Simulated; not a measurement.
# FGaH4OSi: one molecule under many settings

How do the results and run time of FGaH4OSi respond when the settings are drawn wide?

Computed with an electronic-structure code, Gaussian basis. Level: the settings change from run to run.

### 1 The geometry

The structure was relaxed beforehand with PBE0-D4 in a triple-zeta def2 set.

SMILES `[F][GaH][O][SiH3]`, 8 atoms, charge 0, spin multiplicity 1.

Atoms are counted from 1 here; the program's logs count them from 0.

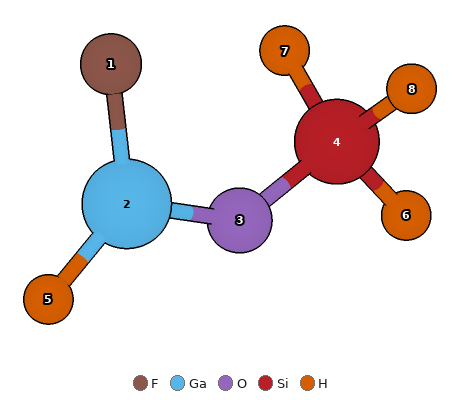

The structure; fluorine brown, gallium blue, oxygen purple, silicon red, hydrogen orange; atoms are numbered from 1 in the order of the file.

### 2 HSE06/def2-mTZVPP

Contents of in.yaml:

```yaml
crystal:
  periodic: [false, false, false]
  atoms:
    - {symbol: F, position_ang: [0.857060, 1.472047, 1.846243]}
    - {symbol: Ga, position_ang: [1.323898, 1.220197, 0.177528]}
    - {symbol: O, position_ang: [0.322195, 0.024793, -0.643955]}
    - {symbol: Si, position_ang: [-0.952805, -0.945843, -0.299139]}
    - {symbol: H, position_ang: [2.493055, 1.984213, -0.463099]}
    - {symbol: H, position_ang: [-1.287457, -1.717233, -1.523245]}
    - {symbol: H, position_ang: [-0.618609, -1.894345, 0.796906]}
    - {symbol: H, position_ang: [-2.137327, -0.143828, 0.108751]}
basis:
  gaussian: {orbitals: def2-mTZVPP}
hamiltonian: {xc: {name: HSE06}}
output: {forces: true}
```

The run is started by

```
$ dft run in.yaml --threads 2 --pin off --events-out ev --progress --plain --max-ram 32768MiB --backend cpu
```

Log, cut to the lines that bear on the results:

```text
Functional definition: HSE06
  name "HSE06"
  cite "Heyd, Scuseria & Ernzerhof, J. Chem. Phys. 118, 8207 (2003) doi:10.1063/1.1564060"
  cite "Krukau, Vydrov, Izmaylov & Scuseria, J. Chem. Phys. 125, 224106 (2006) doi:10.1063/1.2404663"
  cite "Heyd & Scuseria, J. Chem. Phys. 120, 7274 (2004) doi:10.1063/1.1668634"
  cite "Ernzerhof & Perdew, J. Chem. Phys. 109, 3313 (1998) doi:10.1063/1.476928"
  cite "Perdew, Burke & Ernzerhof, Phys. Rev. Lett. 77, 3865 (1996) doi:10.1103/PhysRevLett.77.3865"
  parent pbe
[...]
  # The whole range is PBE's own exchange, as in plane waves. The composition of these papers is wPBEh.
[...]
1197 factors; integrals over basis functions are off by at most 9.9e-4 eV
104 factors; integrals over basis functions are off by at most 4.6e-7 eV
[...]
mean field -65073.99106392 eV, -2391.4250628636 hartree, gradient 2.9e-5 eV, S^2 0.000000; 0 other end points of the search recorded, 0 dependent functions left out
[...]
reference -65073.99110903 eV, -2391.4250645214 hartree; 33, 33 occupied and 98, 98 virtual orbitals, 1197 factors
Total energy: -65073.99110903 eV, -2391.4250645214 hartree
Atom 0 at     0.857060     1.472047     1.846243 Å, force    -0.041699     0.031065     0.169899 eV/Å
Atom 1 at     1.323898     1.220197     0.177528 Å, force     0.072228     0.023554    -0.097112 eV/Å
Atom 2 at     0.322195     0.024793    -0.643955 Å, force     0.136958     0.068878    -0.127826 eV/Å
Atom 3 at    -0.952805    -0.945843    -0.299139 Å, force    -0.174930    -0.118705     0.082647 eV/Å
Atom 4 at     2.493055     1.984213    -0.463099 Å, force     0.004910     0.000449    -0.010225 eV/Å
Atom 5 at    -1.287457    -1.717233    -1.523245 Å, force     0.001741     0.001081    -0.000142 eV/Å
Atom 6 at    -0.618609    -1.894345     0.796906 Å, force    -0.002790     0.000517    -0.010171 eV/Å
Atom 7 at    -2.137327    -0.143828     0.108751 Å, force     0.003584    -0.006837    -0.007069 eV/Å
Dipole moment:     0.240448     0.099065    -0.279731 e Å
```

Run time: 3.4 s. Hardware: 2 threads of AMD EPYC 7R13, shared host.

Largest force 0.227 eV/Å, dipole 1.83 D.

### 3 CCSD(T)/def2-SVP

This run has coordinates scaled by 1.05, finite nuclei, correlated electrons set to all.

Contents of in.yaml:

```yaml
crystal:
  periodic: [false, false, false]
  atoms:
    - {symbol: F, position_ang: [0.899913, 1.545649, 1.938555]}
    - {symbol: Ga, position_ang: [1.390093, 1.281207, 0.186405]}
    - {symbol: O, position_ang: [0.338304, 0.026032, -0.676153]}
    - {symbol: Si, position_ang: [-1.000445, -0.993135, -0.314096]}
    - {symbol: H, position_ang: [2.617708, 2.083423, -0.486254]}
    - {symbol: H, position_ang: [-1.351830, -1.803095, -1.599407]}
    - {symbol: H, position_ang: [-0.649539, -1.989062, 0.836752]}
    - {symbol: H, position_ang: [-2.244194, -0.151019, 0.114188]}
basis:
  gaussian: {orbitals: def2-SVP, nuclear_model: gaussian}
hamiltonian: {xc: {name: HF}}
correlation: {method: ccsd_t, electrons: all}
```

Launched as before.

Log, cut to the lines that bear on the results:

```text
Functional definition: HF
  name "HF"
  cite "Fock, Z. Phys. 61, 126 (1930) doi:10.1007/BF01340294"
  parent pbe
[...]
950 factors; integrals over basis functions are off by at most 1.1e-3 eV
[...]
mean field -64992.06151238 eV, -2388.4142073785 hartree, gradient 1.4e-6 eV, S^2 0.000000; 0 other end points of the search recorded, 0 dependent functions left out
reference -64992.06151238 eV, -2388.4142073785 hartree; 33, 33 occupied and 65, 65 virtual orbitals, 950 factors
second order -20.23845968 eV of doubles, -0.00000000 eV of singles
cycle   1  -19.64219662 eV  change    6.0e-1 eV  update   1.3e-1
[...]
cycle   9  -20.50273201 eV  change   -2.1e-5 eV  update   3.6e-5
perturbative correction -0.53206505 eV, -0.0195530298 hartree
Total energy: -65013.09630943 eV, -2389.1872219123 hartree
```

It took 29 s on 2 threads of AMD EPYC 7R13, shared host; peak memory 0.72 GiB.

T1 0.011.

### 4 revPBE/def2-SVPD

Set apart from the defaults: charge +1, multiplicity 2, the search for lower states set to off.

Contents of in.yaml:

```yaml
crystal:
  periodic: [false, false, false]
  atoms:
    - {symbol: F, position_ang: [0.857060, 1.472047, 1.846243]}
    - {symbol: Ga, position_ang: [1.323898, 1.220197, 0.177528]}
    - {symbol: O, position_ang: [0.322195, 0.024793, -0.643955]}
    - {symbol: Si, position_ang: [-0.952805, -0.945843, -0.299139]}
    - {symbol: H, position_ang: [2.493055, 1.984213, -0.463099]}
    - {symbol: H, position_ang: [-1.287457, -1.717233, -1.523245]}
    - {symbol: H, position_ang: [-0.618609, -1.894345, 0.796906]}
    - {symbol: H, position_ang: [-2.137327, -0.143828, 0.108751]}
basis:
  gaussian: {orbitals: def2-SVPD}
total_charge: 1
magnetization: {spin_polarized: true, initial_magnetization: 1}
hamiltonian: {xc: {name: revPBE}}
scf: {lower_state_search: off}
output: {forces: true}
```

The command is unchanged.

Log, cut to the lines that bear on the results:

```text
Functional definition: revPBE
  name "revPBE"
  cite "Zhang & Yang, Phys. Rev. Lett. 80, 890 (1998) doi:10.1103/PhysRevLett.80.890"
  cite "Perdew, Burke & Ernzerhof, Phys. Rev. Lett. 77, 3865 (1996) doi:10.1103/PhysRevLett.77.3865"
[...]
1269 factors; their error is unknown
[...]
mean field -65056.97384489 eV, -2390.7996915990 hartree, gradient 1.8e-6 eV, S^2 0.753511; 0 other end points of the search recorded, 0 dependent functions left out
[...]
reference -65056.97390790 eV, -2390.7996939147 hartree; 33, 32 occupied and 107, 108 virtual orbitals, 1269 factors
Total energy: -65056.97390790 eV, -2390.7996939147 hartree
Atom 0 at     0.857060     1.472047     1.846243 Å, force    -0.480686    -0.138635     0.805645 eV/Å
Atom 1 at     1.323898     1.220197     0.177528 Å, force     2.011639     2.044501     0.238864 eV/Å
Atom 2 at     0.322195     0.024793    -0.643955 Å, force    -0.343573    -1.052005    -0.890855 eV/Å
Atom 3 at    -0.952805    -0.945843    -0.299139 Å, force    -1.768895     0.106851    -0.998970 eV/Å
Atom 4 at     2.493055     1.984213    -0.463099 Å, force     0.159011     0.002903    -0.164323 eV/Å
Atom 5 at    -1.287457    -1.717233    -1.523245 Å, force     0.254843    -0.565542    -0.342775 eV/Å
Atom 6 at    -0.618609    -1.894345     0.796906 Å, force     0.338202    -0.697934     0.787896 eV/Å
Atom 7 at    -2.137327    -0.143828     0.108751 Å, force    -0.170542     0.299862     0.564518 eV/Å
Dipole moment:    -0.455954    -0.693342    -0.447666 e Å
Checks for a lower state left out: stability, starts, cluster_reference, orbital_swaps, neighbouring_geometries, increment
```

Run time: 4 s. Hardware: 2 threads of AMD EPYC 7R13, shared host.

Largest force 2.878 eV/Å, ⟨S²⟩ 0.754.

### 5 revPBE/aug-cc-pVTZ

This run has atoms shaken by 0.08 Å.

Contents of in.yaml:

```yaml
crystal:
  periodic: [false, false, false]
  atoms:
    - {symbol: F, position_ang: [0.844532, 1.433906, 1.842188]}
    - {symbol: Ga, position_ang: [1.380041, 1.224827, 0.197968]}
    - {symbol: O, position_ang: [0.330592, 0.001453, -0.795750]}
    - {symbol: Si, position_ang: [-0.949060, -0.886561, -0.325792]}
    - {symbol: H, position_ang: [2.510776, 2.150899, -0.415556]}
    - {symbol: H, position_ang: [-1.330215, -1.646884, -1.460045]}
    - {symbol: H, position_ang: [-0.625223, -1.644342, 0.660328]}
    - {symbol: H, position_ang: [-2.043464, -0.102199, 0.199090]}
basis:
  gaussian: {orbitals: aug-cc-pVTZ}
hamiltonian: {xc: {name: revPBE}}
```

The run is started by

```
$ dft run in.yaml --threads 2 --pin off --events-out ev --progress --plain --max-ram 32768MiB --backend cuda --devices 0, --max-vram 18GiB
```

Log:

```text
Functional definition: revPBE
  name "revPBE"
  cite "Zhang & Yang, Phys. Rev. Lett. 80, 890 (1998) doi:10.1103/PhysRevLett.80.890"
  cite "Perdew, Burke & Ernzerhof, Phys. Rev. Lett. 77, 3865 (1996) doi:10.1103/PhysRevLett.77.3865"
  parameter kappa = 1.245
  parameter beta = 0.06672455060314922
  exchange = pbe_x(kappa = kappa, mu = beta*pi^2/3)
  correlation = pbe_c(beta = beta)
1452 factors; their error is unknown
mean field evaluation 1: about -65071.0990 eV, gradient 8.5e1 eV
mean field evaluation 2: about -64942.0834 eV, gradient 2.2e2 eV
mean field evaluation 4: about -65080.9085 eV, gradient 3.5e1 eV
mean field evaluation 8: about -65082.6648 eV, gradient 2.5e-1 eV
mean field evaluation 16: about -65082.6389 eV, gradient 1.3e-4 eV
mean field -65082.63890407 eV, -2391.7428651276 hartree, gradient 1.9e-5 eV, S^2 0.000000; 0 other end points of the search recorded, 0 dependent functions left out
reference -65082.63898124 eV, -2391.7428679634 hartree; 33, 33 occupied and 260, 260 virtual orbitals, 1452 factors
Total energy: -65082.63898124 eV, -2391.7428679634 hartree
```

Wall time 4.7 s (1 × H100 (card shared with other runs) with 2 threads of AMD EPYC 7R13, shared host); peak host memory 0.83 GiB.

### 6 rPW86-PBE/def2-TZVP

This run has unrestricted orbitals, atoms shaken by 0.08 Å, D3(BJ) with three-body dispersion, high accuracy.

Contents of in.yaml:

```yaml
crystal:
  periodic: [false, false, false]
  atoms:
    - {symbol: F, position_ang: [0.803101, 1.402538, 1.711145]}
    - {symbol: Ga, position_ang: [1.366805, 1.308786, 0.132501]}
    - {symbol: O, position_ang: [0.370667, -0.015988, -0.627640]}
    - {symbol: Si, position_ang: [-0.992859, -0.938733, -0.295476]}
    - {symbol: H, position_ang: [2.501470, 1.904283, -0.336005]}
    - {symbol: H, position_ang: [-1.124331, -1.706759, -1.362260]}
    - {symbol: H, position_ang: [-0.558632, -1.778610, 0.855825]}
    - {symbol: H, position_ang: [-2.030078, -0.055791, 0.080782]}
basis:
  gaussian: {orbitals: def2-TZVP}
magnetization: {spin_polarized: true, initial_magnetization: 0}
hamiltonian: {xc: {name: rPW86-PBE}, dispersion: d3bjatm}
accuracy: high
```

The run is started by

```
$ dft run in.yaml --threads 2 --pin off --events-out ev --progress --plain --max-ram 32768MiB --backend cpu
```

Log:

```text
Functional definition: rPW86-PBE
  name "rPW86-PBE"
  cite "Murray, Lee & Langreth, J. Chem. Theory Comput. 5, 2754 (2009) doi:10.1021/ct900365q"
  cite "Perdew, Burke & Ernzerhof, Phys. Rev. Lett. 77, 3865 (1996) doi:10.1103/PhysRevLett.77.3865"
  parent pbe
  exchange = rpw86_x
  correlation = pbe_c
2967 factors; integrals over basis functions are off by at most 6.3e-9 eV
mean field evaluation 1: about -65114.5646 eV, gradient 6.5e1 eV
mean field evaluation 2: about -64980.2866 eV, gradient 1.7e2 eV
mean field evaluation 4: about -65125.4324 eV, gradient 2.4e1 eV
mean field evaluation 8: about -65126.9984 eV, gradient 1.7e-1 eV
mean field evaluation 16: about -65126.9918 eV, gradient 3.3e-5 eV
mean field -65126.99176580 eV, -2393.3728027327 hartree, gradient 1.4e-8 eV, S^2 0.000000; 0 other end points of the search recorded, 0 dependent functions left out
reference -65126.99178039 eV, -2393.3728032688 hartree; 33, 33 occupied and 138, 138 virtual orbitals, 2967 factors
Total energy: -65127.12783365 eV, -2393.3778031338 hartree
```

Wall time 24 s (2 threads of AMD EPYC 7R13, shared host); peak memory 1 GiB.

⟨S²⟩ 0.000.

(Part 1 of 2 ends here.)
